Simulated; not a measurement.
Run report: Ge, geometry relaxation (part 1 of 2)

- system: Ge (P4₃2₁2, 12 atoms in the cell)
- method: DFT r2SCAN, scalar-relativistic, plane waves, PAW, no spin polarisation

The structure derives from an entry of the Crystallography Open Database. Figures and captions count atoms from 1; the log counts them from 0 in places.

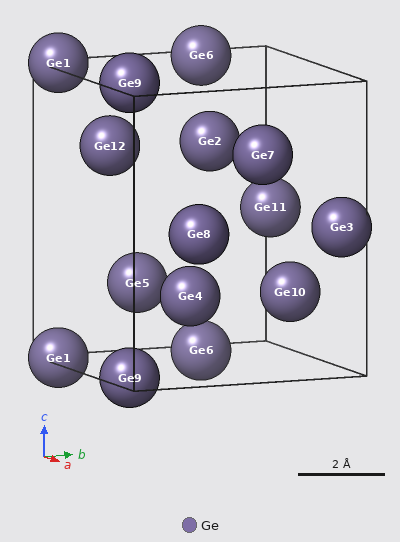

Figure 1. The input geometry (spheres-only view of the cell of the calculation, seen slightly off an axis; atoms are numbered from 1 in the order of the input). An atom can appear more than once, as a periodic image.

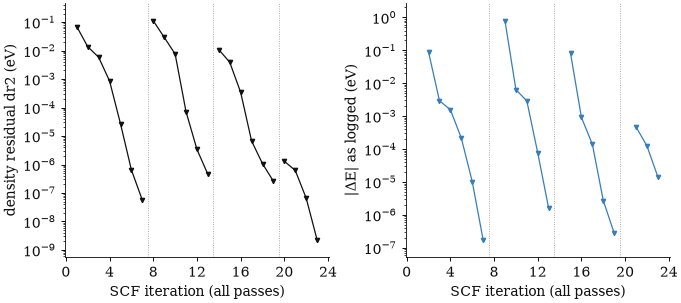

Figure 2. Convergence of the self-consistent field: density residual dr2 and size of the energy change against the SCF iteration. The dotted lines part the SCF passes of the relaxation: geometry steps, rejected trials and re-solves on a re-selected basis. The passes take 7, 6, 6 and 4 iterations.

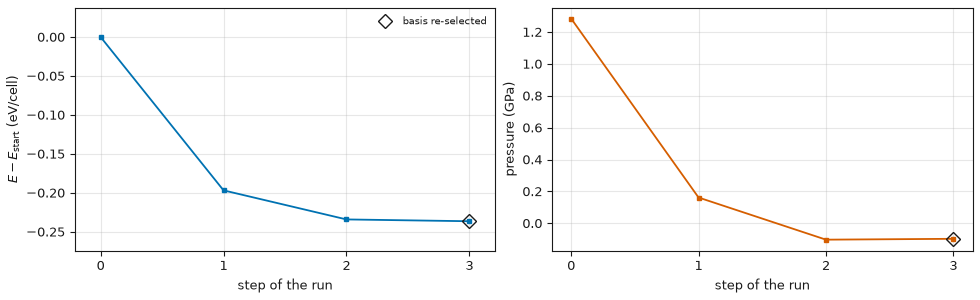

Figure 3. Progress of the relaxation, step by step (the first geometry is step 0 here and step 1 in the log).

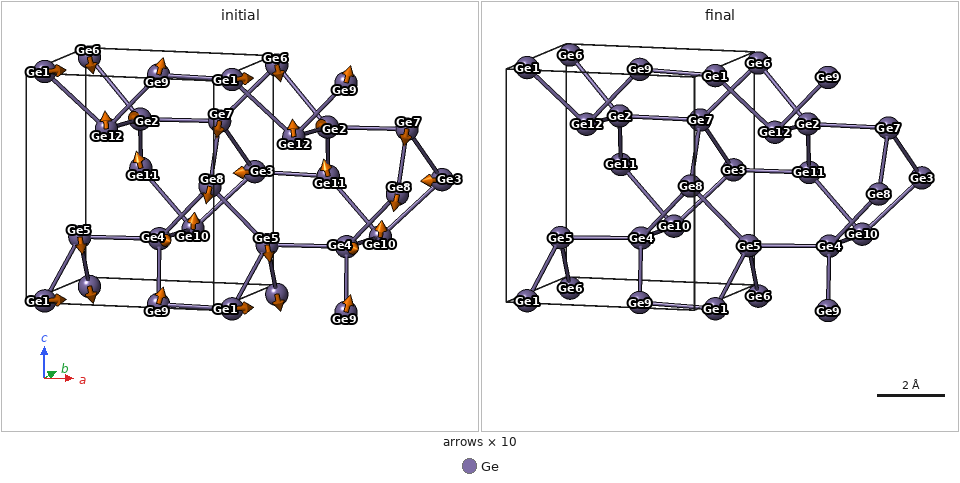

Figure 4. Before (left) and after (right) the relaxation, at one scale (ball-and-stick view of the cell of the calculation, repeated 2 × 1 × 1, seen slightly off an axis). The orange arrows give the displacements (without the part carried along by the change of the cell), magnified 10 times. The largest moves relative to the cell, 0.075 Å, are those of Ge1, Ge2, Ge3 and Ge4. The volume changes by +2.6 %, with a = b 5.930 → 5.957 Å (+0.5 %), c 6.980 → 7.095 Å (+1.6 %). Among the contacts that change: Ge1–Ge12 2.551 → 2.487 Å, Ge1–Ge6 2.439 → 2.487 Å, Ge10–Ge11 2.469 → 2.511 Å. Among the angles that change: Ge6–Ge1–Ge9 104.0° → 101.7°. The space group stays P4_32_12 (No. 96). Over 2 geometry steps the energy falls by 0.234 eV per cell of the calculation. Largest force component: 0.69 eV/Å at the start, 0.03 eV/Å at the end. The pressure goes from 1.28 to −0.10 GPa. A last SCF at the same geometry on a re-selected plane-wave basis shifts the energy by −2.3 meV per cell of the calculation. (Atoms are counted from 1 in the order of the input.)

The input that produced these results follows, with the program's output.

Input file
```yaml
crystal:
  lattice:
    - [5.93, 0.0, 0.0]
    - [0.0, 5.93, 0.0]
    - [0.0, 0.0, 6.98]
  atoms:
    - { symbol: Ge, position: [0.075, 0.075, 0.0] }
    - { symbol: Ge, position: [0.425, 0.575, 0.75] }
    - { symbol: Ge, position: [0.925, 0.925, 0.5] }
    - { symbol: Ge, position: [0.575, 0.425, 0.25] }
    - { symbol: Ge, position: [0.1667, 0.375, 0.25] }
    - { symbol: Ge, position: [0.125, 0.6667, 0.0] }
    - { symbol: Ge, position: [0.8333, 0.625, 0.75] }
    - { symbol: Ge, position: [0.875, 0.3333, 0.5] }
    - { symbol: Ge, position: [0.6667, 0.125, 0.0] }
    - { symbol: Ge, position: [0.625, 0.8333, 0.25] }
    - { symbol: Ge, position: [0.3333, 0.875, 0.5] }
    - { symbol: Ge, position: [0.375, 0.1667, 0.75] }
basis:
  ecutwfc: 500
kpoints:
  mp_grid: { grid: [4, 4, 4] }
hamiltonian:
  xc: r2scan
scf:
  occupations: { method: gaussian, width: 0.1 }
output:
  forces: true
  stress: true
  eigenvalues: true
relax:
  adjacent_minimum: "off"
  f_tol: 0.05
  max_steps: 80
  cell: { stress_tol: 0.5 }
```

Launched with:
```bash
dft run input.yaml --threads 2 --pin off --max-ram 5120MiB --backend cpu --events-out ev --progress --plain --runs-dir out
```

What the program printed
```
Engine: dft, x86_64-unknown-linux-gnu
Pseudopotentials: kind: paw
Pseudopotential: Ge, paw, valence charge 14, recommended cutoff 500 eV (meta_gga), Ge.paw
Functional definition: r2SCAN
  parameter k0 = 0.174
  parameter k1 = 0.065
  parameter a1 = 4.9479
  exchange = r2scan_x(k0 = k0, k1 = k1, a1 = a1)
  correlation = r2scan_c
Crystal: 12 atoms, lattice volume = 245.451 Å³
Basis set: ecut = 500 eV, 6229 PW (Γ), exchange–correlation on 180×180×216 points (64 copies of the dense FFT grid, shifted against one another)
Bands: 101, of which v1, the nominal top of the filled ones, is band 84 counted from 1 (83 counted from 0)
Symmetry: 8 space group operations
Space group: P43212 (ITA 96), of the structure as read, at distance tolerance 6.3e-5 Å
k-points: 18 of 64
Non-local potential: Ge, projectors of the file, l = 0: 2, l = 1: 2, l = 2: 3, l = 3: 1
PAW form: soft (Blöchl's): semilocal exchange-correlation on the pseudo side does not see the compensation charge
PAW frozen core: Ge, regenerated for the run's functional (the file was generated under x = pbe(κ = 0.804, μ = 0.2195149727645171), c = pbe(β = 0.06672455060314922))
PAW one-centre angular grid: Ge, 590 points (default); XC on 160 Gauss nodes
Initial density: superposition of atomic densities (neutral atoms: chi_scale 0, normalization atom), corrected by the library's trained network
Initial wavefunctions: pseudopotential atomic-orbital guess
Functional: x = r2scan, c = r2scan; τ floored in thin density (d = 2e-4 eV/Å³)
SCF iter   1: F=—  HF=-51632.467379 eV  |F-HF|=—  |Δ(HF+E_count)|=         —  Δρ=8.00e-3  dr2=6.91e-2  dr2_τ=2.34e-2  ethr=1.77e-3  ⟨swp⟩=5.8  Hψ=6417  notcnv=0  defer=7
preconditioner: auto → Resta (q_TF=auto, 2.561 Å⁻¹)  ε∞=2.7  [insulator: Δε(μ)=1.127 eV  Ē_g=23.347 eV  σ=0.100 eV  W_gap=1.00  n_scr=80 (ndim 8)  ℏωp=30.7 eV  f_vac=0.000  D(μ)=0.00/eV (n_scr^D=0)  ε∞_Penn≈2.7]
SCF iter   2: F=—  HF=-51632.556719 eV  |F-HF|=—  |Δ(HF+E_count)|=   8.93e-2  Δρ=2.91e-3  dr2=1.37e-2  dr2_τ=2.00e-4  ethr=4.11e-5  ⟨swp⟩=2.0  Hψ=3725  notcnv=0  defer=199
SCF iter   3: F=—  HF=-51632.559670 eV  |F-HF|=—  |Δ(HF+E_count)|=   2.95e-3  Δρ=1.91e-3  dr2=5.82e-3  dr2_τ=5.48e-5  ethr=8.14e-6  ⟨swp⟩=2.0  Hψ=3119  notcnv=0  defer=199
SCF iter   4: F=—  HF=-51632.561242 eV  |F-HF|=—  |Δ(HF+E_count)|=   1.57e-3  Δρ=7.22e-4  dr2=8.50e-4  dr2_τ=7.36e-6  ethr=3.46e-6  ⟨swp⟩=1.0  Hψ=1619  notcnv=0  defer=199
SCF iter   5: F=—  HF=-51632.561459 eV  |F-HF|=—  |Δ(HF+E_count)|=   2.17e-4  Δρ=1.34e-4  dr2=2.68e-5  dr2_τ=3.23e-7  ethr=5.06e-7  ⟨swp⟩=2.0  Hψ=2050  notcnv=0  defer=199
SCF iter   6: F=—  HF=-51632.561470 eV  |F-HF|=—  |Δ(HF+E_count)|=   1.03e-5  Δρ=1.98e-5  dr2=6.40e-7  dr2_τ=7.53e-9  ethr=1.59e-8  ⟨swp⟩=2.8  Hψ=3059  notcnv=0  defer=199
SCF iter   7: F=-51632.561470 eV  HF=-51632.561470 eV  |F-HF|=2.14e-8  |Δ(HF+E_count)|=   1.74e-7  Δρ=5.52e-6  dr2=5.59e-8  dr2_τ=7.53e-10  ethr=5.95e-11  ⟨swp⟩=9.3  Hψ=8674  notcnv=0
SCF 1 converged in 7 iterations: F = -51632.561470 eV  dr2 = 5.59e-8
  greatest PAW one-centre occupation: 0.998 electrons in one spin orbital (limit 2), on the Ge atom at site 0 (counted from 0), in its partial waves of l = 2
relax step   1: F+E_penalty+E_count = -51632.56146975 eV  Δ(F+E_penalty+E_count) = +0.000e0 eV  max|allowed force component| = 6.885e-1 eV/Å  Δτ_max = 0.0000 Å  P = +1.284 GPa  Ω = 245.451 Å³  (7 SCF iters, dr2 threshold 1.00e-7 eV, accepted)
Crystal: 12 atoms, lattice volume = 252.706 Å³
Basis set: ecut = 500 eV, 6391 PW (Γ), exchange–correlation on 180×180×216 points (64 copies of the dense FFT grid, shifted against one another)
Initial density: handed on by an earlier stage of this run
Initial wavefunctions: those handed on with the density
iter 1 solved again at ethr=6.52e-5 eV; its pass at ethr=3.10e-3 eV (dr2=1.09e-1 eV) is discarded
SCF iter   1: F=—  HF=-51631.961154 eV  |F-HF|=—  |Δ(HF+E_count)|=         —  Δρ=8.52e-3  dr2=1.11e-1  dr2_τ=4.05e-1  ethr=6.52e-5  ⟨swp⟩=1.9  Hψ=8125  notcnv=0
preconditioner: auto → Resta (q_TF=auto, 2.549 Å⁻¹)  ε∞=2.7  [insulator: Δε(μ)=1.215 eV  Ē_g=23.186 eV  σ=0.100 eV  W_gap=1.00  n_scr=80 (ndim 8)  ℏωp=30.3 eV  f_vac=0.000  D(μ)=0.00/eV (n_scr^D=0)  ε∞_Penn≈2.7]
SCF iter   2: F=—  HF=-51632.749003 eV  |F-HF|=—  |Δ(HF+E_count)|=   7.88e-1  Δρ=5.33e-3  dr2=2.93e-2  dr2_τ=3.81e-4  ethr=6.52e-5  ⟨swp⟩=3.3  Hψ=3940  notcnv=0
SCF iter   3: F=—  HF=-51632.755375 eV  |F-HF|=—  |Δ(HF+E_count)|=   6.37e-3  Δρ=2.57e-3  dr2=7.60e-3  dr2_τ=5.61e-5  ethr=1.75e-5  ⟨swp⟩=1.0  Hψ=1818  notcnv=0
SCF iter   4: F=—  HF=-51632.758270 eV  |F-HF|=—  |Δ(HF+E_count)|=   2.90e-3  Δρ=2.08e-4  dr2=7.12e-5  dr2_τ=1.28e-6  ethr=4.52e-6  ⟨swp⟩=2.0  Hψ=2211  notcnv=0
SCF iter   5: F=—  HF=-51632.758347 eV  |F-HF|=—  |Δ(HF+E_count)|=   7.62e-5  Δρ=4.75e-5  dr2=3.38e-6  dr2_τ=1.40e-7  ethr=4.24e-8  ⟨swp⟩=2.0  Hψ=3330  notcnv=0
SCF iter   6: F=-51632.758345 eV  HF=-51632.758345 eV  |F-HF|=1.75e-8  |Δ(HF+E_count)|=   1.59e-6  Δρ=1.75e-5  dr2=4.53e-7  dr2_τ=1.70e-8  ethr=7.14e-10  ⟨swp⟩=6.9  Hψ=8314  notcnv=0
SCF 2 converged in 6 iterations: F = -51632.758345 eV  dr2 = 4.53e-7
  greatest PAW one-centre occupation: 0.998 electrons in one spin orbital (limit 2), on the Ge atom at site 4 (counted from 0), in its partial waves of l = 2
relax step   2: F+E_penalty+E_count = -51632.75834508 eV  Δ(F+E_penalty+E_count) = -1.969e-1 eV  max|allowed force component| = 1.118e-1 eV/Å  Δτ_max = 0.0957 Å  P = +0.161 GPa  Ω = 252.706 Å³  energy of the carried Pulay correction = -2.475e-3 eV  (6 SCF iters, dr2 threshold 1.20e-6 eV, accepted)
Crystal: 12 atoms, lattice volume = 251.801 Å³
Basis set: ecut = 500 eV, 6365 PW (Γ), exchange–correlation on 180×180×216 points (64 copies of the dense FFT grid, shifted against one another)
iter 1 solved again at ethr=6.58e-6 eV; its pass at ethr=3.10e-3 eV (dr2=1.10e-2 eV) is discarded
SCF iter   1: F=—  HF=-51632.713429 eV  |F-HF|=—  |Δ(HF+E_count)|=         —  Δρ=3.15e-3  dr2=1.08e-2  dr2_τ=5.75e-2  ethr=6.58e-6  ⟨swp⟩=2.8  Hψ=9472  notcnv=0
preconditioner: auto → Resta (q_TF=auto, 2.550 Å⁻¹)  ε∞=2.7  [insulator: Δε(μ)=1.314 eV  Ē_g=23.135 eV  σ=0.100 eV  W_gap=1.00  n_scr=80 (ndim 8)  ℏωp=30.3 eV  f_vac=0.000  D(μ)=0.00/eV (n_scr^D=0)  ε∞_Penn≈2.7]
SCF iter   2: F=—  HF=-51632.794596 eV  |F-HF|=—  |Δ(HF+E_count)|=   8.12e-2  Δρ=1.97e-3  dr2=3.89e-3  dr2_τ=3.66e-5  ethr=6.44e-6  ⟨swp⟩=3.0  Hψ=3453  notcnv=0
SCF iter   3: F=—  HF=-51632.795506 eV  |F-HF|=—  |Δ(HF+E_count)|=   9.11e-4  Δρ=5.14e-4  dr2=3.42e-4  dr2_τ=2.66e-6  ethr=2.32e-6  ⟨swp⟩=1.4  Hψ=1849  notcnv=0
SCF iter   4: F=—  HF=-51632.795647 eV  |F-HF|=—  |Δ(HF+E_count)|=   1.40e-4  Δρ=5.43e-5  dr2=6.71e-6  dr2_τ=1.59e-7  ethr=2.04e-7  ⟨swp⟩=2.0  Hψ=2210  notcnv=0
SCF iter   5: F=—  HF=-51632.795649 eV  |F-HF|=—  |Δ(HF+E_count)|=   2.72e-6  Δρ=2.15e-5  dr2=1.07e-6  dr2_τ=1.31e-8  ethr=4.65e-10  ⟨swp⟩=7.7  Hψ=8418  notcnv=0
SCF iter   6: F=-51632.795649 eV  HF=-51632.795649 eV  |F-HF|=1.66e-7  |Δ(HF+E_count)|=   2.78e-7  Δρ=9.79e-6  dr2=2.59e-7  dr2_τ=2.19e-9  ethr=4.65e-10  ⟨swp⟩=4.3  Hψ=5498  notcnv=0
SCF 3 converged in 6 iterations: F = -51632.795649 eV  dr2 = 2.59e-7
relax step   3: F+E_penalty+E_count = -51632.79564899 eV  Δ(F+E_penalty+E_count) = -3.730e-2 eV  max|allowed force component| = 3.037e-2 eV/Å  Δτ_max = 0.0405 Å  P = -0.103 GPa  Ω = 251.801 Å³  energy of the carried Pulay correction = -2.170e-3 eV  (6 SCF iters, dr2 threshold 7.81e-7 eV, accepted)
Initial wavefunctions: pseudopotential atomic-orbital guess (no wavefunctions were taken with the density)
iter 1 solved again at ethr=2.00e-7 eV; its pass at ethr=3.10e-3 eV (dr2=3.36e-4 eV) is discarded
SCF iter   1: F=—  HF=-51632.797361 eV  |F-HF|=—  |Δ(HF+E_count)|=         —  Δρ=1.44e-4  dr2=1.30e-6  dr2_τ=1.45e-6  ethr=2.00e-7  ⟨swp⟩=2.1  Hψ=10155  notcnv=0
preconditioner: auto → Resta (q_TF=auto, 2.550 Å⁻¹)  ε∞=2.7  [insulator: Δε(μ)=1.322 eV  Ē_g=23.135 eV  σ=0.100 eV  W_gap=1.00  n_scr=80 (ndim 8)  ℏωp=30.3 eV  f_vac=0.000  D(μ)=0.00/eV (n_scr^D=0)  ε∞_Penn≈2.7]
SCF iter   2: F=—  HF=-51632.797831 eV  |F-HF|=—  |Δ(HF+E_count)|=   4.70e-4  Δρ=7.44e-5  dr2=6.19e-7  dr2_τ=2.40e-6  ethr=7.74e-10  ⟨swp⟩=2.0  Hψ=3330  notcnv=0
SCF iter   3: F=—  HF=-51632.797955 eV  |F-HF|=—  |Δ(HF+E_count)|=   1.24e-4  Δρ=2.39e-5  dr2=6.57e-8  dr2_τ=2.49e-7  ethr=3.69e-10  ⟨swp⟩=3.0  Hψ=3330  notcnv=0
SCF iter   4: F=-51632.797969 eV  HF=-51632.797969 eV  |F-HF|=9.59e-8  |Δ(HF+E_count)|=   1.42e-5  Δρ=2.25e-6  dr2=2.25e-9  dr2_τ=1.80e-9  ethr=7.14e-12  ⟨swp⟩=4.2  Hψ=6694  notcnv=0
SCF 4 converged in 4 iterations: F = -51632.797969 eV  dr2 = 2.25e-9
  greatest PAW one-centre occupation: 0.998 electrons in one spin orbital (limit 2), on the Ge atom at site 1 (counted from 0), in its partial waves of l = 2
relax step   4: F+E_penalty+E_count = -51632.79796938 eV  Δ(F+E_penalty+E_count) = -2.320e-3 eV  max|allowed force component| = 3.033e-2 eV/Å  Δτ_max = 0.0000 Å  P = -0.098 GPa  Ω = 251.801 Å³  stress off target by 2.15e-1 GPa  SCF on the basis re-selected at this cell (its energy is not comparable with the rows above)  (4 SCF iters)
basis re-selected at this cell: Δ(F+E_penalty+E_count) = -2.320e-3 eV, ΔP = +0.005 GPa vs the last step (what re-selecting the basis moved, of the pressure what is left beyond the Pulay correction that the steps carried, after the strain that the cell walked since its last selection, with what the two solves' SCF thresholds leave and, on support functions, any second-order correction that the steps lacked; it is no measure of the basis error at this ecutwfc). This SCF's stress stands 2.15e-1 GPa from its target on what of the cell is left free (relax.cell.stress_tol is 5.00e-1 GPa) and its largest allowed force component is 3.03e-2 eV/Å (relax.f_tol is 5.00e-2 eV/Å): within both
SCF converged after 4 iterations
Free energy (F): -51632.797969 eV
Harris-Foulkes:  -51632.797969 eV  (|F-HF|=9.59e-8)
Internal energy: -51632.797969 eV  (E = F + TS)
E sigma→0 (E₀):  -51632.797969 eV
Fermi energy:    9.228136 eV
```
